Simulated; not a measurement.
# Structure of CoSb₂O₆

CoSb₂O₆ in the tetragonal space group P4₂/mnm, a = 4.661 Å and c = 9.378 Å. This is the relaxed structure, by PBEsol.

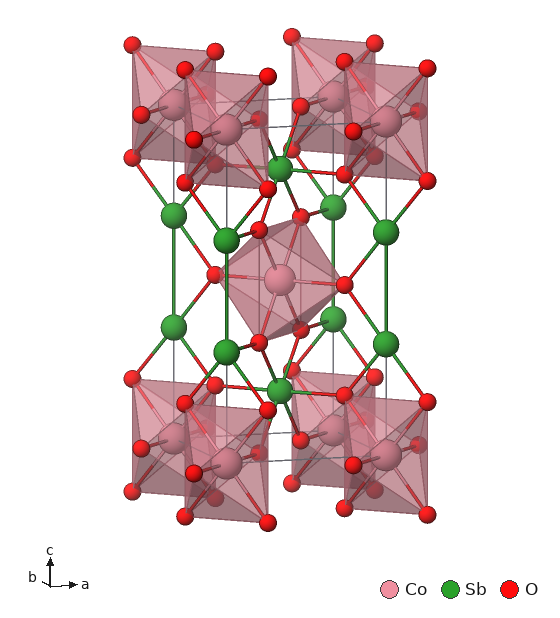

The Co atoms sit inside the shaded polyhedra. The frame is the conventional cell. Atoms beyond the cell are drawn where they complete the neighbours of those inside.

Around each Co lie six O, at the corners of a distorted octahedron, 2.01–2.04 Å away. Around each Sb lie six O and one Sb, six at 2.00–2.03 Å and one at 3.14 Å. No two CoO₆ octahedra have an atom in common. Each O is bound to one Co and two Sb. The bonds link all atoms into one three-dimensional net.

The conventional cell holds 2 formula units in 203.7 Å³, which makes a density of 6.50 g/cm³.

The run (cell relaxation, PBEsol, spin-polarised, CoSb2O6, 18 atoms, k-mesh 8×8×4, cutoff 420 eV) took 15 s on 1 × NVIDIA GB200 (shared by up to 2 runs) with 16 threads of Arm Neoverse V2, shared host.
